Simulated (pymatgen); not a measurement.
# NiMoO₄: X-ray powder diffraction

NiMoO₄ is monoclinic, space group C2/m (No. 12). What is shown is a simulation from the crystal structure: Co Kα₁ radiation (1.7890 Å), from 10° to 50°, kinematic theory, the atoms at rest. Lines under 0.5 % of the strongest are left out.

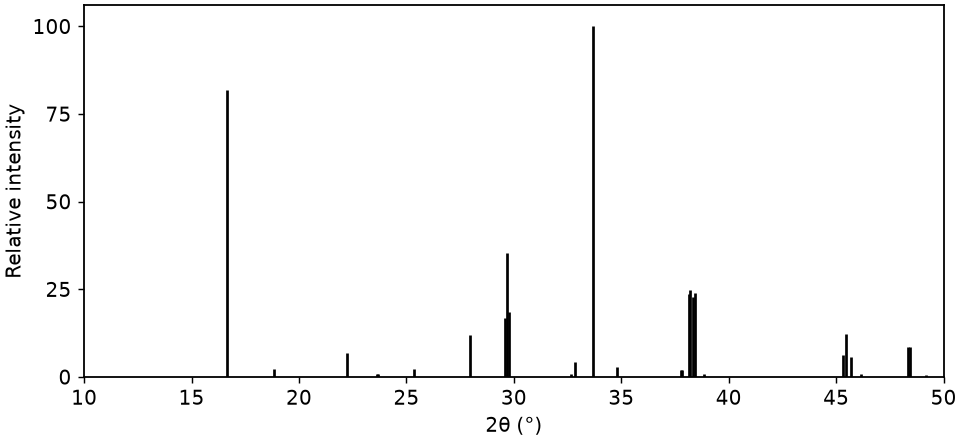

**Where would the line at 29.66° stand with Cr Kα radiation (2.291 Å)?** The spacing stays at 3.495 Å, so sin θ = 2.291 / (2 × 3.495) = 0.3278 and 2θ = 38.3°.

**What d belongs to the highest line, at 2θ = 33.69°?** d = λ / (2 sin θ) = 1.7890 / (2 × sin 16.845°) = 3.087 Å; the planes are (220).

Cost of the run (pymatgen, X-ray powder pattern, NiMoO4): 2.2 s of wall time on 1 thread of Arm Neoverse N1, shared host.
